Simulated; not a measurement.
# Single-point calculation, with input and output: WS2

WS2 (slab, 15 atoms in the cell), computed with DFT PBE+D3(BJ), scalar-relativistic, plane waves, PAW, no spin polarisation.

The structure derives from an entry of the Crystallography Open Database. It belongs to a series of runs on one base structure; here: the slab alone at its places under the adsorbate. Figures and captions count atoms from 1; the log counts them from 0 in places.

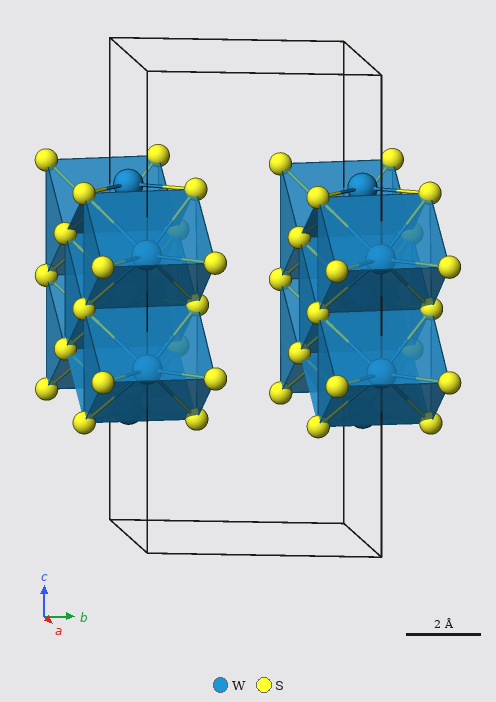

Fig. 1: The input geometry (polyhedral view of the cell of the calculation, with the vacuum cut short, seen slightly off an axis; polyhedra are completed across the faces of the cell). An atom can appear more than once, as a periodic image.

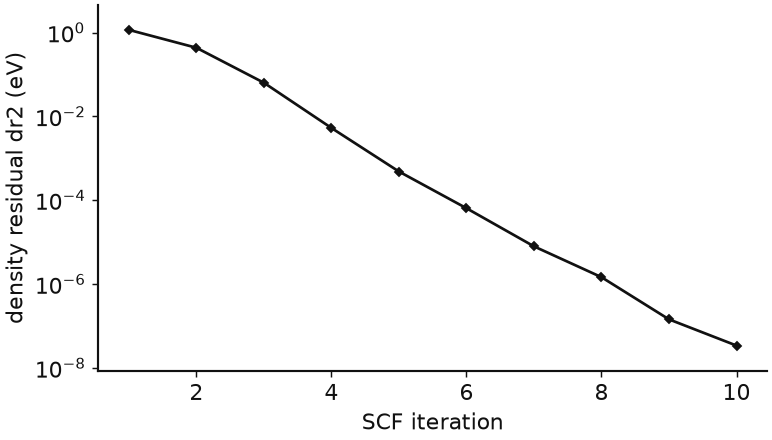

Fig. 2: Convergence of the self-consistent field: density residual dr2 against the SCF iteration. The residual falls at every step.

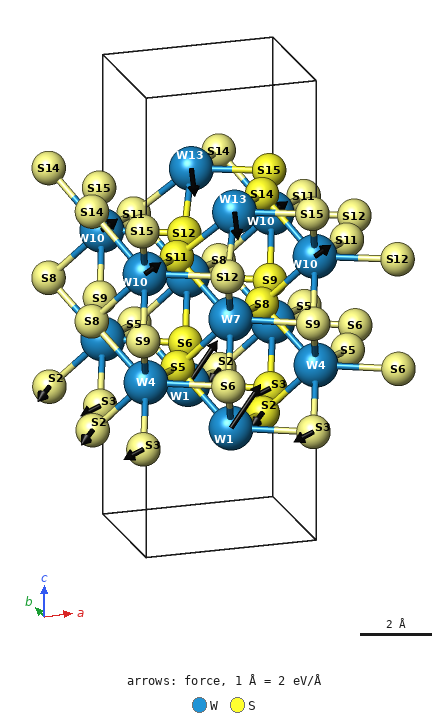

Fig. 3: Forces on the atoms as black arrows (ball-and-stick view of the cell of the calculation, with the vacuum cut short, seen slightly off an axis; neighbours outside the cell are drawn fainter; atoms are numbered from 1 in the order of the input); the smallest are left out. The largest act on W1 (3.06 eV/Å); W13 (1.71 eV/Å); S3 (1.32 eV/Å); S2 (1.31 eV/Å), among others. The geometry is not a stationary point of this energy.

The input that produced these results follows, with the program's output.

## The input
```yaml
crystal:
  lattice:
    - [5.46981778, 0.0, 0.0]
    - [1.82327259, 6.16333, 0.0]
    - [0.0, 0.0, 26.5960016435]
  atoms:
    - { symbol: W, position: [0.5, 0.0, 0.3383967305] }
    - { symbol: S, position: [0.7497, 0.2509, 0.3383967305] }
    - { symbol: S, position: [0.919, 0.743, 0.3383967305] }
    - { symbol: W, position: [0.0, 0.0, 0.3977665723] }
    - { symbol: S, position: [0.2497, 0.2509, 0.3977665723] }
    - { symbol: S, position: [0.419, 0.743, 0.3977665723] }
    - { symbol: W, position: [0.4980891834, -0.00253783, 0.4578756414] }
    - { symbol: S, position: [0.7454507936, 0.2545107603, 0.4573909837] }
    - { symbol: S, position: [0.9171729261, 0.7423495751, 0.4568943991] }
    - { symbol: W, position: [-0.0062177393, -0.0025262692, 0.5168430405] }
    - { symbol: S, position: [0.2451389445, 0.2509351113, 0.5183313677] }
    - { symbol: S, position: [0.4138692571, 0.7429852226, 0.5178398743] }
    - { symbol: W, position: [0.5197203773, -0.0042368481, 0.574461195] }
    - { symbol: S, position: [0.7447374023, 0.2477580393, 0.5778175617] }
    - { symbol: S, position: [0.9127537724, 0.7429588169, 0.5771016855] }
basis:
  ecutwfc: 420.0
  fft_grid_basis: typed
kpoints:
  mp_grid: { grid: [5, 4, 1] }
hamiltonian:
  xc: pbe
  dispersion: d3bj
  pseudopotentials: { kind: paw }
scf:
  occupations: { method: gaussian, width: 0.05 }
output:
  forces: true
  eigenvalues: true
  write_density: true
  volumetric_format: npy
efield:
  axis: 3
  dipole_correction: true
  ramp_width: 0.04
```

Run as:
```bash
dft run input.yaml --threads 4 --pin off --max-ram 8847MiB --backend cpu --events-out ev --progress --plain --runs-dir out
```

## What the program printed
```
Engine: dft, x86_64-unknown-linux-gnu
Pseudopotentials: kind: paw
Pseudopotential: W, paw, valence charge 14, recommended cutoff 420 eV (normal), W.paw
Pseudopotential: S, paw, valence charge 6, recommended cutoff 420 eV (normal), S.paw
Functional definition: PBE
  parameter kappa = 0.804
  parameter beta = 0.06672455060314922
  exchange = pbe_x(kappa = kappa, mu = beta*pi^2/3)
  correlation = pbe_c(beta = beta)
Crystal: 15 atoms, lattice volume = 896.612 Å³
Basis set: ecut = 420 eV, 17475 PW (Γ), exchange–correlation on 80×90×360 points (8 copies of the dense FFT grid, shifted against one another)
Bands: 80, of which v1, the nominal top of the filled ones, is band 65 counted from 1 (64 counted from 0)
Symmetry: 1 space group operations
Space group: P1 (ITA 1), of the structure as read, at distance tolerance 9.6e-5 Å
k-points: 11 of 20 (time reversal used)
Non-local potential: W, projectors of the file, l = 0: 3, l = 1: 2, l = 2: 2, l = 3: 1
Non-local potential: S, projectors of the file, l = 0: 2, l = 1: 2, l = 2: 2
PAW form: soft (Blöchl's): semilocal exchange-correlation on the pseudo side does not see the compensation charge
PAW one-centre angular grid: W, 590 points (default); XC on 64 Gauss nodes
PAW one-centre angular grid: S, 110 points (default); XC on 64 Gauss nodes
Initial density: superposition of atomic densities (neutral atoms: chi_scale 0, normalization atom), corrected by the library's trained network
Initial wavefunctions: pseudopotential atomic-orbital guess
Functional: x = pbe(κ = 0.804, μ = 0.2195149727645171), c = pbe(β = 0.06672455060314922)
SCF iter   1: F=—  HF=-60952.750169 eV  |F-HF|=—  |Δ(HF+E_count)|=         —  Δρ=7.95e-3  dr2=1.16e0  ethr=1.77e-3  p=-0.021 e·Å  D=-4.32e-3 V/Å  ΔV_dip=0.11 eV  dr2_dipole=1.13e-2  V_vac-E_F(+/−)=4.68/4.56 eV  ⟨swp⟩=8.9  Hψ=4102  notcnv=0  defer=15
efield: sawtooth ramp at fractional position 0.9381 (placed from the atoms, in the widest stretch of the axis that holds none; the zero of the levels goes with the place), width 0.0400; the density the first Hamiltonian is built on has a dipole p = -0.021 e·Å; the dipole correction subtracts the counter field D = -4.32e-3 V/Å, which shifts the + side's vacuum level by +0.11 eV against the − side's; the planar-averaged density in the ramp window peaks in size at 1.5e-6 e/Å³
preconditioner: auto → LDOS  [metal: Δε(μ)=0.043 eV  Ē_g=7.422 eV  σ=0.050 eV  W_gap=0.45  n_scr=112 (ndim 8)  ℏωp=11.8 eV  f_vac=0.633  D(μ)=2.12/eV (n_scr^D=4)  β→1.0]
SCF iter   2: F=—  HF=-60952.678490 eV  |F-HF|=—  |Δ(HF+E_count)|=   7.17e-2  Δρ=4.25e-3  dr2=4.34e-1  ethr=8.89e-4  p=0.011 e·Å  D=2.28e-3 V/Å  ΔV_dip=-0.06 eV  dr2_dipole=2.95e-3  V_vac-E_F(+/−)=4.35/4.41 eV  ⟨swp⟩=2.5  Hψ=1342  notcnv=0  defer=99
SCF iter   3: F=—  HF=-60952.643036 eV  |F-HF|=—  |Δ(HF+E_count)|=   3.55e-2  Δρ=1.45e-3  dr2=6.35e-2  ethr=3.34e-4  p=0.009 e·Å  D=1.83e-3 V/Å  ΔV_dip=-0.05 eV  dr2_dipole=5.44e-4  V_vac-E_F(+/−)=4.43/4.48 eV  ⟨swp⟩=2.0  Hψ=1231  notcnv=0  defer=99
SCF iter   4: F=—  HF=-60952.638554 eV  |F-HF|=—  |Δ(HF+E_count)|=   4.48e-3  Δρ=5.05e-4  dr2=5.30e-3  ethr=4.88e-5  p=0.012 e·Å  D=2.37e-3 V/Å  ΔV_dip=-0.06 eV  dr2_dipole=5.43e-5  V_vac-E_F(+/−)=4.41/4.47 eV  ⟨swp⟩=2.0  Hψ=1183  notcnv=0  defer=99
SCF iter   5: F=—  HF=-60952.638310 eV  |F-HF|=—  |Δ(HF+E_count)|=   2.44e-4  Δρ=1.59e-4  dr2=4.84e-4  ethr=4.08e-6  p=0.014 e·Å  D=2.82e-3 V/Å  ΔV_dip=-0.07 eV  dr2_dipole=5.91e-6  V_vac-E_F(+/−)=4.39/4.47 eV  ⟨swp⟩=2.0  Hψ=1270  notcnv=0  defer=99
SCF iter   6: F=—  HF=-60952.638421 eV  |F-HF|=—  |Δ(HF+E_count)|=   1.11e-4  Δρ=6.21e-5  dr2=6.45e-5  ethr=3.73e-7  p=0.014 e·Å  D=2.79e-3 V/Å  ΔV_dip=-0.07 eV  dr2_dipole=4.09e-7  V_vac-E_F(+/−)=4.39/4.46 eV  ⟨swp⟩=2.0  Hψ=1187  notcnv=0  defer=99
SCF iter   7: F=—  HF=-60952.638095 eV  |F-HF|=—  |Δ(HF+E_count)|=   3.26e-4  Δρ=2.29e-5  dr2=7.94e-6  ethr=4.96e-8  p=0.014 e·Å  D=2.83e-3 V/Å  ΔV_dip=-0.08 eV  dr2_dipole=3.06e-8  V_vac-E_F(+/−)=4.39/4.46 eV  ⟨swp⟩=2.0  Hψ=1265  notcnv=0  defer=99
SCF iter   8: F=—  HF=-60952.638100 eV  |F-HF|=—  |Δ(HF+E_count)|=   5.69e-6  Δρ=8.81e-6  dr2=1.46e-6  ethr=6.11e-9  p=0.014 e·Å  D=2.82e-3 V/Å  ΔV_dip=-0.08 eV  dr2_dipole=1.15e-8  V_vac-E_F(+/−)=4.39/4.46 eV  ⟨swp⟩=2.0  Hψ=1194  notcnv=0  defer=99
SCF iter   9: F=—  HF=-60952.638101 eV  |F-HF|=—  |Δ(HF+E_count)|=   5.52e-7  Δρ=2.85e-6  dr2=1.44e-7  ethr=1.12e-9  p=0.014 e·Å  D=2.82e-3 V/Å  ΔV_dip=-0.08 eV  dr2_dipole=1.16e-8  V_vac-E_F(+/−)=4.39/4.46 eV  ⟨swp⟩=2.0  Hψ=1247  notcnv=0  defer=99
SCF iter  10: F=-60952.638101 eV  HF=-60952.638101 eV  |F-HF|=4.11e-8  |Δ(HF+E_count)|=   2.12e-7  Δρ=1.31e-6  dr2=3.41e-8  ethr=7.69e-11  p=0.014 e·Å  D=2.82e-3 V/Å  ΔV_dip=-0.07 eV  dr2_dipole=2.21e-9  V_vac-E_F(+/−)=4.38/4.46 eV  ⟨swp⟩=15.0  Hψ=4490  notcnv=0
SCF 1 converged in 10 iterations: F = -60952.638101 eV  dr2 = 3.41e-8
  greatest PAW one-centre occupation: 1.000 electrons in one spin orbital (limit 2), on the W atom at site 3 (counted from 0), in its partial waves of l = 0
SCF converged after 10 iterations
Free energy (F): -60952.638101 eV
Harris-Foulkes:  -60952.638101 eV  (|F-HF|=4.11e-8)
Internal energy: -60952.634122 eV  (E = F + TS)
E sigma→0 (E₀):  -60952.636112 eV
Entropy (-TS):   -0.003979 eV (-0.265 meV/atom)
Fermi energy:    0.347105 eV
Dipole field:    D = 0.002788 V/Å  (p = 0.013816 e·Å, saw-weighted, corrected)
Work function:   Φ+ = 4.3853 eV   Φ− = 4.4594 eV
Levels:          The Fermi level and band energies are counted from a zero that moves with the ramp; work functions are not
--- Per-component energies (eV) ---
  E_band       = -2371.632249
  E_kinetic    = 3314.828517
  E_local      = -108115.791143  (includes V_loc(G=0)·N_el)
  E_nonlocal   = 291.446937
  E_hartree    = 52436.744265
  E_xc         = -2299.465411
  E_vxc        = -2059.745143  (∫ρ·V_xc dr)
  E_paw        = -48816.067055  (= ΣΔE_a)
  E_vpaw       = -675.875741  (= ΣTr[D̂ρ^β])
  E_aug_tail   = -0.000297  (compensation charges beyond the density's cutoff)
  E_efield     = 0.000019  (sawtooth field / dipole correction)
  E_vefield    = 0.006929  (∫n·V_field dr)
  E_ewald      = 42240.382707
  E_disp       = -4.712661  (pairwise vdW)
  E_smearing   = -0.003979  (= −TS)
  E_closure    = -0.000000  (closes the sum)
  Σ components = -60952.638101   (vs F -60952.638101, Δ=0.00e0)
--- Forces (eV/Å), atoms counted from 1 ---
  atom   1  W      1.78136239    -0.28778410     2.46625890
  atom   2  S     -0.99699775    -0.44228044    -0.73103572
  atom   3  S     -0.93371660     0.68475319    -0.64070159
  atom   4  W      0.42855084    -0.30275855    -0.11702353
  atom   5  S     -0.07473387     0.16679372    -0.31947408
  atom   6  S     -0.11934739     0.17694497    -0.47352355
  atom   7  W     -0.36264589     0.01401910    -0.00382877
  atom   8  S     -0.04644706    -0.02650327     0.01374682
  atom   9  S     -0.01917773     0.03221621     0.01554491
  atom  10  W      1.05560854     0.00364385     0.58420500
  atom  11  S     -0.17827766     0.01616186    -0.03477579
  atom  12  S     -0.16990630    -0.03976276    -0.00109100
  atom  13  W      0.22313846     0.00153598    -1.69181084
  atom  14  S     -0.32988570     0.08653167     0.46049610
  atom  15  S     -0.25751566    -0.08351482     0.47305395
  max |Σ_I F_I| component: 4.08e-5 eV/Å
--- Band table (eV; the first three rows and the last of 11) ---
  k-point 0: bands = ["-74.4010", "-74.3844", "-74.3573", "-74.0965", "-74.0416", "-38.8340", "-38.7589", "-38.6943", "-38.6901", "-38.6558", "-38.6229", "-38.6073", "-38.5777", "-38.5320", "-38.3747", "-38.3658", "-38.3312", "-38.3192", "-38.2870", "-38.2231", "-14.7461", "-13.7347", "-13.0387", "-12.7725", "-12.7156", "-12.5814", "-12.2960", "-12.0838", "-11.9062", "-11.6539", "-6.6970", "-6.2258", "-5.6887", "-5.6868", "-5.4665", "-5.3785", "-5.2562", "-4.7376", "-4.7038", "-4.4348", "-3.9382", "-3.9059", "-3.7735", "-3.6645", "-3.3838", "-3.3678", "-3.1945", "-3.1678", "-3.0187", "-2.9312", "-2.6275", "-2.5642", "-2.3931", "-2.2129", "-2.0975", "-1.8723", "-1.7058", "-1.3169", "-1.0717", "-0.8769", "-0.6694", "-0.3554", "-0.1122", "0.0473", "0.2450", "0.3200", "0.5557", "0.6973", "0.9256", "1.2154", "1.3934", "1.9739", "2.1699", "2.4202", "2.6843", "2.9060", "3.1713", "3.1985", "3.3648", "3.4381"]
  k-point 1: bands = ["-74.4010", "-74.3844", "-74.3573", "-74.0965", "-74.0416", "-38.8340", "-38.7589", "-38.6943", "-38.6901", "-38.6558", "-38.6229", "-38.6073", "-38.5778", "-38.5320", "-38.3747", "-38.3658", "-38.3312", "-38.3192", "-38.2870", "-38.2231", "-14.6480", "-13.6528", "-13.2136", "-12.8116", "-12.7686", "-12.5662", "-12.2692", "-12.0693", "-11.9602", "-11.7118", "-6.3376", "-6.2280", "-5.6502", "-5.5052", "-5.4224", "-5.3163", "-5.1792", "-4.7715", "-4.7138", "-4.4444", "-3.9633", "-3.9089", "-3.7659", "-3.6805", "-3.5037", "-3.4442", "-3.2662", "-3.1493", "-3.0400", "-2.9498", "-2.6395", "-2.5951", "-2.4657", "-2.2337", "-2.1444", "-2.0241", "-1.8061", "-1.7545", "-0.9883", "-0.8016", "-0.7082", "-0.4032", "-0.2981", "0.0421", "0.3073", "0.5038", "0.6068", "0.7546", "0.8905", "1.3664", "1.4918", "2.1856", "2.4193", "2.4690", "2.6290", "2.8884", "3.1241", "3.2368", "3.3217", "3.4478"]
  k-point 2: bands = ["-74.4010", "-74.3844", "-74.3573", "-74.0965", "-74.0416", "-38.8340", "-38.7589", "-38.6943", "-38.6901", "-38.6558", "-38.6229", "-38.6073", "-38.5778", "-38.5320", "-38.3747", "-38.3658", "-38.3312", "-38.3192", "-38.2871", "-38.2231", "-14.5238", "-13.5456", "-13.4111", "-12.9282", "-12.7761", "-12.5440", "-12.2374", "-12.0497", "-12.0176", "-11.7724", "-6.3488", "-5.6945", "-5.6373", "-5.4631", "-5.3971", "-5.2530", "-4.8628", "-4.7631", "-4.6398", "-4.5100", "-3.9944", "-3.9094", "-3.8606", "-3.7791", "-3.6783", "-3.6131", "-3.2823", "-3.1409", "-3.1003", "-2.9819", "-2.8022", "-2.7498", "-2.6596", "-2.2743", "-2.2313", "-2.0583", "-1.8041", "-1.7198", "-0.9432", "-0.8439", "-0.6346", "-0.4646", "-0.4024", "0.0298", "0.3486", "0.6395", "0.6528", "0.7734", "0.8913", "1.4277", "1.5623", "2.2783", "2.5589", "2.7337", "2.7975", "2.8788", "2.9135", "3.2124", "3.2832", "3.3872"]
  k-point 10: bands = ["-74.4010", "-74.3844", "-74.3572", "-74.0966", "-74.0417", "-38.8551", "-38.7681", "-38.6892", "-38.6526", "-38.6247", "-38.6218", "-38.6126", "-38.5764", "-38.5205", "-38.4154", "-38.3761", "-38.3344", "-38.3260", "-38.2882", "-38.2144", "-14.0047", "-13.5278", "-13.3140", "-13.1300", "-12.8127", "-12.7048", "-12.5558", "-12.2707", "-12.0017", "-11.7613", "-6.2112", "-6.0575", "-5.6719", "-5.3167", "-5.1947", "-5.0358", "-4.9485", "-4.8568", "-4.4380", "-4.3201", "-4.2782", "-4.1043", "-3.9648", "-3.8533", "-3.7756", "-3.4965", "-3.4609", "-3.1266", "-2.8869", "-2.6452", "-2.5882", "-2.4746", "-2.1827", "-2.1566", "-2.1011", "-1.7795", "-1.6974", "-1.6426", "-1.3846", "-1.2109", "-0.8392", "-0.6022", "-0.1829", "-0.1155", "-0.0586", "0.6444", "0.7919", "0.8452", "0.9495", "1.2703", "1.4502", "2.0825", "2.4244", "2.5453", "2.6115", "2.7933", "2.9041", "3.1733", "3.4697", "3.6683"]
```

## Results in brief

```csv
quantity,value
outcome,converged
electrons treated,130
free energy,−60952.6381 eV
"work function, top face",4.39 eV
"work function, bottom face",4.46 eV
Fermi energy,0.347 eV
gap on the k-point mesh,none (metallic)
work function (upper face),4.39 eV
largest force (length of the vector),3.056 eV/Å
hardware,"4 threads of Intel Xeon (Granite Rapids), 16 GiB of memory available, shared host"
wall time,11 s (CPU time 42 s)
peak memory,1.9 GiB
```

## Notes

Spin–orbit coupling is left out, which matters for W.
